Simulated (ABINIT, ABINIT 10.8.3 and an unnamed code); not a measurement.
## Do two plane-wave codes agree on CdWO4 (P2/c)?

Wanted: a cross-check of GW on CdWO4 (P2/c) between programs and kinds of potentials.

Method: LDA and many-body steps on it, plane waves, in ABINIT 10.8.3 and the unnamed code.

### Step 1. Set-up

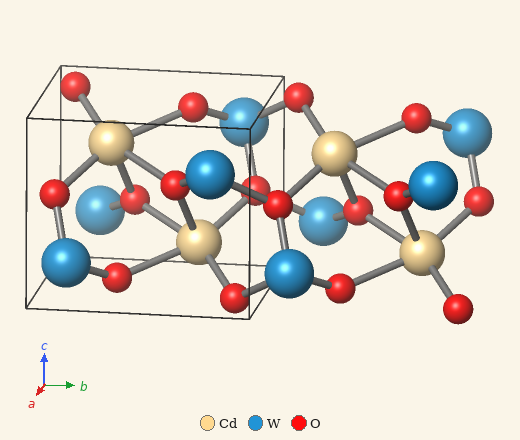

The cell as given, slightly off an axis (cadmium orange, tungsten blue, oxygen red). 1×2×1 cells are drawn. Some periodic images of atoms are drawn too.

The cell and positions come from the Crystallography Open Database and are kept as given unless a step says otherwise. Spin-orbit coupling is left out unless a step names it.

### Step 2. Empty states on the mesh, 2×2×2 mesh, 281 bands

This step: ABINIT 10.8.3; DFT, LDA, plane waves, norm-conserving pseudopotentials.

The sums over transitions need many empty states on a uniform mesh; this step solves for them.

Contents of run.abi:

```
acell 3*1.0 Angstrom
rprim 
  5.040000000000 -0.000000000000 -0.000000000000
  -0.000000000000 5.870100000000 -0.000000000000
  -0.130957318200 -0.000000000000 5.082413107100
ntypat 3
znucl 48 74 8
natom 12
typat 1 1 2 2 3 3 3 3 3 3 3 3
xred 
  0.500000000000 0.697290000000 0.250000000000
  0.500000000000 0.302710000000 0.750000000000
  0.000000000000 0.178550000000 0.250000000000
  0.000000000000 0.821450000000 0.750000000000
  0.201800000000 0.095500000000 0.950400000000
  0.798200000000 0.095500000000 0.549600000000
  0.798200000000 0.904500000000 0.049600000000
  0.201800000000 0.904500000000 0.450400000000
  0.242000000000 0.370300000000 0.383900000000
  0.758000000000 0.370300000000 0.116100000000
  0.758000000000 0.629700000000 0.616100000000
  0.242000000000 0.629700000000 0.883900000000
pp_dirpath "pseudos"
pseudos "Cd.upf, W.upf, O.upf"
ecut 47
ngkpt 2 2 2
nshiftk 1
shiftk 0 0 0
kptopt 1
chksymbreak 0
iscf -2
irdden 1
istwfk *1
nband 281
nbdbuf 24
tolwfr 1e-09
nstep 60
prtvol 0
indata_prefix "in"
outdata_prefix "out"
tmpdata_prefix "tmp"
```

On the command line:

```bash
> OMP_NUM_THREADS=1 mpirun -n 4 abinit run.abi > log
```

Numbers of over 12 decimals in the logs are rounded to 6 here.

The program printed:

```text
.Version 10.8.3 of ABINIT. v10.8.2 released Aug 2026.

 Symmetries : space group P2/c (# 13); Bravais mP (primitive monocl.)
[... echo of the input left out ...]
== DATASET  1 ==================================================================
-   mpi_nproc: 4, omp_nthreads: 1 (-1 if OMP is not activated)

--- !DatasetInfo
iteration_state: {dtset: 1, }
dimensions: {natom: 12, nkpt: 8, mband: 281, nsppol: 1, nspinor: 1, nspden: 1, mpw: 15656, }
cutoff_energies: {ecut:  47.0, pawecutdg:  -1.0, }
[...]
2.58525    2.59463    2.60822    2.61104    2.62943    2.64143    2.64188    2.64617
   2.65071    2.66125    2.67131    2.67149    2.68123    2.69222    2.70877    2.72373
   2.73490
 prteigrs : prtvol=0 or 1, do not print more k-points.

== END DATASET(S) ==============================================================
================================================================================

 -outvars: echo values of variables after computation  --------
            nband         281
             nkpt           8
          spgroup          13
 [... the other variables as echoed above ...]

 Calculation completed.
```

It took 16 min on 4 MPI ranks of Intel Xeon Platinum 8488C (Sapphire Rapids), shared host; peak memory 1.1 GiB.

Numbers from this step:

```
gap                                                           : 2.998 eV
k of the valence top                                          : 0, 0.5, 0
k of the conduction bottom                                    : 0, 0.5, 0
least direct gap                                              : 2.998 eV
k points computed                                             : 8
lowest point of the top converged band, above the valence top : 63.1892 eV
```

On this mesh the gap is 2.998 eV.

The density comes from a self-consistent run that is not shown.

### Step 3. Screening, 2×2×2 mesh, 139 bands, screening to 98 eV

The RPA dielectric matrix is built and inverted for each q.

This step: RPA screening on LDA, plane waves, norm-conserving pseudopotentials.

Edit run.abi of step 2 so:

```diff
@@ -30,10 +30,11 @@
 chksymbreak 0
-iscf -2
-irdden 1
 istwfk *1
-nband 281
-nbdbuf 24
-tolwfr 1e-09
-nstep 60
-prtvol 0
+occopt 1
+irdwfk 1
+optdriver 3
+nband 139
+ecuteps 3.6
+inclvkb 2
+awtr 1
+symchi 1
 indata_prefix "in"
```

The program printed:

```text
.Version 10.8.3 of ABINIT. v10.8.2 released Aug 2026.

 Symmetries : space group P2/c (# 13); Bravais mP (primitive monocl.)
[... echo of the input left out ...]
== DATASET  1 ==================================================================
-   mpi_nproc: 4, omp_nthreads: 1 (-1 if OMP is not activated)

--- !DatasetInfo
iteration_state: {dtset: 1, }
dimensions: {natom: 12, nkpt: 8, mband: 139, nsppol: 1, nspinor: 1, nspden: 1, mpw: 15656, }
cutoff_energies: {ecut:  47.0, pawecutdg:  -1.0, }
electrons: {nelect:   1.16000000E+02, charge:   0.00000000E+00, occopt:   1.00000000E+00, tsmear:   1.00000000E-02, }

 SCREENING: Calculation of the susceptibility and dielectric matrices

 Based on a program developped by R.W. Godby, V. Olevano, G. Onida, and L. Reining.
 Incorporated in ABINIT by V. Olevano, G.-M. Rignanese, and M. Torrent.
.Using double precision arithmetic ; gwpc =  8

[... cell and pseudopotentials left out ...]
--------------------------------------------------------------------------------

 ==== K-mesh for the wavefunctions ====
 Number of points in the irreducible wedge :     8
[... list of points left out ...]
 Together with  4 symmetry operations and time-reversal symmetry
 yields     8 points in the full Brillouin Zone.

 ==== Q-mesh for the screening function ====
 Number of points in the irreducible wedge :     8
[... list of points left out ...]
 Together with  4 symmetry operations and time-reversal symmetry
 yields     8 points in the full Brillouin Zone.

 setmesh: FFT mesh size selected  =    40x   45x   40
          total number of points  =        72000

 vcoul_init : cutoff-mode = AUXILIARY_FUNCTION
 q-points for optical limit:   1
     1)      0.000010    0.000020    0.000030

- screening: taking advantage of time-reversal symmetry
- Maximum band index for partially occupied states nbvw = 58
- Remaining bands to be divided among processors   nbcw = 81
- Number of bands treated by each node ~20

 Number of electrons calculated from density =  116.0000; Expected =  116.0000
 average of density, n =  0.114318
 r_s =    1.2782
 omega_plasma =   32.6147 [eV]

 calculating chi0 at frequencies [eV] :
  1    0.000000E+00    0.000000E+00
  2    0.000000E+00    3.261469E+01

--------------------------------------------------------------------------------
  q-point number  1        q = ( 0.000000, 0.000000, 0.000000) [r.l.u.]
--------------------------------------------------------------------------------
[... chi0 elements left out ...]
 For q-point:  0.000010 0.000020 0.000030
  dielectric constant =   5.0163
  dielectric constant without local fields =   5.6400

  Average fulfillment of the sum rule on Im[epsilon] for q-point    1 :     35.99  [%]
[... wings left out ...]
  q-point number  2        q = ( 0.500000, 0.000000, 0.000000) [r.l.u.]
--------------------------------------------------------------------------------
[... chi0 elements left out ...]
  Average fulfillment of the sum rule on Im[epsilon] for q-point    2 :     42.38  [%]

 [... 6 further q-points ...]
```

The job ended after 5.9 min (4 MPI ranks; peak memory 5.1 GiB).

Numbers from this step:

```
ε∞ with local fields, on this mesh, along the program's q direction : 5.016
the same without local fields                                       : 5.64
plasma frequency                                                    : 32.61 eV
plane waves in the screening matrix                                 : 327
```

Local fields lower ε∞ by 11 %. On a Γ-centred mesh this coarse the value itself is usually too large, while a short band sum pulls it down.

### Step 4. ABINIT, norm-conserving, Godby-Needs plasmon pole

The self-energy is evaluated for the states that the input lists, and the levels follow from it, in one-shot runs by the linearised quasiparticle equation.

This step: G0W0 on LDA, plane waves, norm-conserving pseudopotentials.

Edit run.abi of step 3 so:

```diff
@@ -33,8 +33,17 @@
 irdwfk 1
-optdriver 3
+optdriver 4
 nband 139
+gwcalctyp 0
+ecutsigx 47
+symsigma 1
+nkptgw 2
+kptgw 
+  0.0000000000 0.5000000000 0.0000000000
+  0.0000000000 0.0000000000 0.0000000000
+bdgw 
+  57 61
+  57 60
 ecuteps 3.6
-inclvkb 2
-awtr 1
-symchi 1
+irdscr 1
+ppmodel 1
 indata_prefix "in"
```

The program printed:

```text
.Version 10.8.3 of ABINIT. v10.8.2 released Aug 2026.

 Symmetries : space group P2/c (# 13); Bravais mP (primitive monocl.)
[... echo of the input left out ...]
== DATASET  1 ==================================================================
-   mpi_nproc: 4, omp_nthreads: 1 (-1 if OMP is not activated)

--- !DatasetInfo
iteration_state: {dtset: 1, }
dimensions: {natom: 12, nkpt: 8, mband: 139, nsppol: 1, nspinor: 1, nspden: 1, mpw: 15656, }
cutoff_energies: {ecut:  47.0, pawecutdg:  -1.0, }
electrons: {nelect:   1.16000000E+02, charge:   0.00000000E+00, occopt:   1.00000000E+00, tsmear:   1.00000000E-02, }

 SIGMA: Calculation of the GW corrections

 Based on a program developped by R.W. Godby, V. Olevano, G. Onida, and L. Reining.
 Incorporated in ABINIT by V. Olevano, G.-M. Rignanese, and M. Torrent.
.Using double precision arithmetic ; gwpc =  8

[... cell and pseudopotentials left out ...]
--------------------------------------------------------------------------------

 ==== K-mesh for the wavefunctions ====
 Number of points in the irreducible wedge :     8
[... list of points left out ...]
 Together with  4 symmetry operations and time-reversal symmetry
 yields     8 points in the full Brillouin Zone.

 ==== Q-mesh for screening function ====
 Number of points in the irreducible wedge :     8
[... list of points left out ...]
 Together with  4 symmetry operations and time-reversal symmetry
 yields     8 points in the full Brillouin Zone.

 vcoul_init : cutoff-mode = AUXILIARY_FUNCTION
 q-points for optical limit:   1
     1)      0.000010    0.000020    0.000030
 setmesh: FFT mesh size selected  =    60x   72x   60
          total number of points  =       259200

 Number of electrons calculated from density =  116.0000; Expected =  116.0000
 average of density, n =  0.114318
 r_s =    1.2782
 omega_plasma =   32.6147 [eV]

 === KS Band Gaps ===
  >>>> For spin  1
   Minimum direct gap =   2.9976 [eV], located at k-point      :   0.0000  0.5000  0.0000
   Fundamental gap    =   2.9976 [eV], Top of valence bands at :   0.0000  0.5000  0.0000
                                       Bottom of conduction at :   0.0000  0.5000  0.0000
 SIGMA fundamental parameters:
 PLASMON POLE MODEL  1
 number of plane-waves for SigmaX                15641
 number of plane-waves for SigmaC and W            327
 number of plane-waves for wavefunctions         15641
 number of bands                                   139
 number of independent spin polarizations            1
 number of spinorial components                      1
 number of k-points in IBZ                           8
 number of q-points in IBZ                           8
 number of symmetry operations                       4
 number of k-points in BZ                            8
 number of q-points in BZ                            8
 number of frequencies for dSigma/dE                 9
 frequency step for dSigma/dE [eV]                0.25
 number of omega for Sigma on real axis              0
 max omega for Sigma on real axis  [eV]           0.00
 zcut for avoiding poles [eV]                     0.10

 EPSILON^-1 parameters (SCR file):
 dimension of the eps^-1 matrix on file            327
 dimension of the eps^-1 matrix used               327
 number of plane-waves for wavefunctions         15641
 number of bands                                   139
 number of q-points in IBZ                           8
 number of frequencies                               2
 number of real frequencies                          1
 number of imag frequencies                          1

 matrix elements of self-energy operator (all in [eV])

 Perturbative Calculation

--- !SelfEnergy_ee
iteration_state: {dtset: 1, }
kpoint     : [   0.000,    0.500,    0.000, ]
spin       : 1
KS_gap     :    2.998
QP_gap     :    5.003
Delta_QP_KS:    2.005
data: !SigmaeeData |
     Band     E0 <VxcDFT>   SigX SigC(E0)      Z dSigC/dE  Sig(E)    E-E0       E
       57   4.958 -19.439 -24.445   5.104   0.776  -0.289 -19.363   0.076   5.034
       58   5.524 -20.960 -25.788   4.976   0.786  -0.273 -20.844   0.116   5.640
       59   8.521 -17.109 -11.449  -3.094   0.827  -0.210 -14.987   2.121  10.642
       60   9.410 -16.657 -11.695  -3.075   0.821  -0.218 -15.107   1.550  10.960
       61   9.411 -18.189 -11.695  -3.075   0.821  -0.218 -15.381   2.809  12.220

--- !SelfEnergy_ee
iteration_state: {dtset: 1, }
kpoint     : [   0.000,    0.000,    0.000, ]
spin       : 1
KS_gap     :    3.643
QP_gap     :    5.646
Delta_QP_KS:    2.003
data: !SigmaeeData |
     Band     E0 <VxcDFT>   SigX SigC(E0)      Z dSigC/dE  Sig(E)    E-E0       E
       57   5.217 -19.763 -24.770   5.144   0.776  -0.289 -19.657   0.107   5.324
       58   5.262 -20.830 -25.536   4.824   0.787  -0.270 -20.737   0.093   5.355
       59   8.904 -17.169 -11.869  -2.751   0.822  -0.216 -15.072   2.097  11.001
       60   9.354 -18.087 -12.337  -3.007   0.818  -0.223 -15.844   2.243  11.597

== END DATASET(S) ==============================================================
================================================================================

 -outvars: echo values of variables after computation  --------
           etotal      0.0000000000E+00
            nband         139
             nkpt           8
          spgroup          13
 [... the other variables as echoed above ...]

 Calculation completed.
```

Elapsed: 24 s, on 4 MPI ranks; peak memory 2.9 GiB; 94 s of CPU time.

This step gave:

```
G0W0 gap on the points computed              : 5.002 eV
starting gap on the mesh                     : 2.998 eV
k of the valence top                         : 0, 0.5, 0
k of the conduction bottom                   : 0, 0.5, 0
Z at the valence top                         : 0.786
Z at the conduction bottom                   : 0.827
least direct G0W0 gap on the computed points : 5.002 eV
```

The gap on the mesh goes from 3.00 eV to 5.00 eV, a correction of +2.00 eV.

### Step 5. Screening, 2×2×2 mesh, 139 bands, screening to 98 eV

This step: RPA screening on LDA, plane waves, norm-conserving pseudopotentials.

Edit run.abi of step 4 so:

```diff
@@ -33,17 +33,14 @@
 irdwfk 1
-optdriver 4
+optdriver 3
 nband 139
-gwcalctyp 0
-ecutsigx 47
-symsigma 1
-nkptgw 2
-kptgw 
-  0.0000000000 0.5000000000 0.0000000000
-  0.0000000000 0.0000000000 0.0000000000
-bdgw 
-  57 61
-  57 60
 ecuteps 3.6
-irdscr 1
-ppmodel 1
+inclvkb 2
+awtr 1
+symchi 1
+gwcalctyp 2
+nfreqre 16
+freqremax 40 eV
+nfreqim 8
+spmeth 1
+nomegasf 120
 indata_prefix "in"
```

The program printed:

```text
.Version 10.8.3 of ABINIT. v10.8.2 released Aug 2026.

 Symmetries : space group P2/c (# 13); Bravais mP (primitive monocl.)
[... echo of the input left out ...]
== DATASET  1 ==================================================================
-   mpi_nproc: 4, omp_nthreads: 1 (-1 if OMP is not activated)

--- !DatasetInfo
iteration_state: {dtset: 1, }
dimensions: {natom: 12, nkpt: 8, mband: 139, nsppol: 1, nspinor: 1, nspden: 1, mpw: 15656, }
cutoff_energies: {ecut:  47.0, pawecutdg:  -1.0, }
electrons: {nelect:   1.16000000E+02, charge:   0.00000000E+00, occopt:   1.00000000E+00, tsmear:   1.00000000E-02, }

 SCREENING: Calculation of the susceptibility and dielectric matrices

 Based on a program developped by R.W. Godby, V. Olevano, G. Onida, and L. Reining.
 Incorporated in ABINIT by V. Olevano, G.-M. Rignanese, and M. Torrent.
.Using double precision arithmetic ; gwpc =  8

[... cell and pseudopotentials left out ...]
--------------------------------------------------------------------------------

 ==== K-mesh for the wavefunctions ====
 Number of points in the irreducible wedge :     8
[... list of points left out ...]
 Together with  4 symmetry operations and time-reversal symmetry
 yields     8 points in the full Brillouin Zone.

 ==== Q-mesh for the screening function ====
 Number of points in the irreducible wedge :     8
[... list of points left out ...]
 Together with  4 symmetry operations and time-reversal symmetry
 yields     8 points in the full Brillouin Zone.

 setmesh: FFT mesh size selected  =    40x   45x   40
          total number of points  =        72000

 vcoul_init : cutoff-mode = AUXILIARY_FUNCTION
 q-points for optical limit:   1
     1)      0.000010    0.000020    0.000030

- screening: taking advantage of time-reversal symmetry
- Maximum band index for partially occupied states nbvw = 58
- Remaining bands to be divided among processors   nbcw = 81
- Number of bands treated by each node ~20

 Number of electrons calculated from density =  116.0000; Expected =  116.0000
 average of density, n =  0.114318
 r_s =    1.2782
 omega_plasma =   32.6147 [eV]

 calculating chi0 at frequencies [eV] :
  1    0.000000E+00    0.000000E+00
  2    2.666667E+00    0.000000E+00
  3    5.333333E+00    0.000000E+00
[...]
23    0.000000E+00    8.306395E+01
 24    0.000000E+00    1.169549E+02

--------------------------------------------------------------------------------
  q-point number  1        q = ( 0.000000, 0.000000, 0.000000) [r.l.u.]
--------------------------------------------------------------------------------
[... chi0 elements left out ...]
  [... further frequencies ...]

 No. of calculated frequencies >  15, stop printing
 For q-point:  0.000010 0.000020 0.000030
  dielectric constant =   5.0606
  dielectric constant without local fields =   5.6963

  Average fulfillment of the sum rule on Im[epsilon] for q-point    1 :     35.99  [%]
[... wings left out ...]
  q-point number  2        q = ( 0.500000, 0.000000, 0.000000) [r.l.u.]
--------------------------------------------------------------------------------
[... chi0 elements left out ...]
  [... further frequencies ...]

 No. of calculated frequencies >  15, stop printing
  Average fulfillment of the sum rule on Im[epsilon] for q-point    2 :     42.38  [%]

 [... 6 further q-points ...]
```

Wall time 6.5 min (4 MPI ranks); peak memory 5.8 GiB.

Numbers from this step:

| Item | Value |
| --- | --- |
| ε∞ with local fields, on this mesh, along the program's q direction | 5.061 |
| the same without local fields | 5.696 |
| plasma frequency | 32.61 eV |
| plane waves in the screening matrix | 327 |

(Continued in part 2 of 3.)

[Paths, hosts, dates, memory and timing lines, banners, echoed tables and standing remarks are left out of the program output.]

[Logs are printed without paths, hosts, clocks, repeated set-up lines and the standing remarks that a program may print on its own settings, such as how far it seeks lower states.]

[Runs of the session that timed out or met a known fault of the program may be left out.]

[Hosts, paths, dates, database ids (printed as entryN), source tags and the programs' standing remarks are cut or masked in the printed files.]

[G0W0 gaps are taken among the corrected bands and points alone; a level outside them can change the order at an edge.]

[Where the unnamed code stands beside ABINIT at settings called matched, ABINIT's density can come from a denser mesh and the files from another edition; pairs whose starting gaps differed by over 0.03 eV were left out, so agreement reads better than it is.]
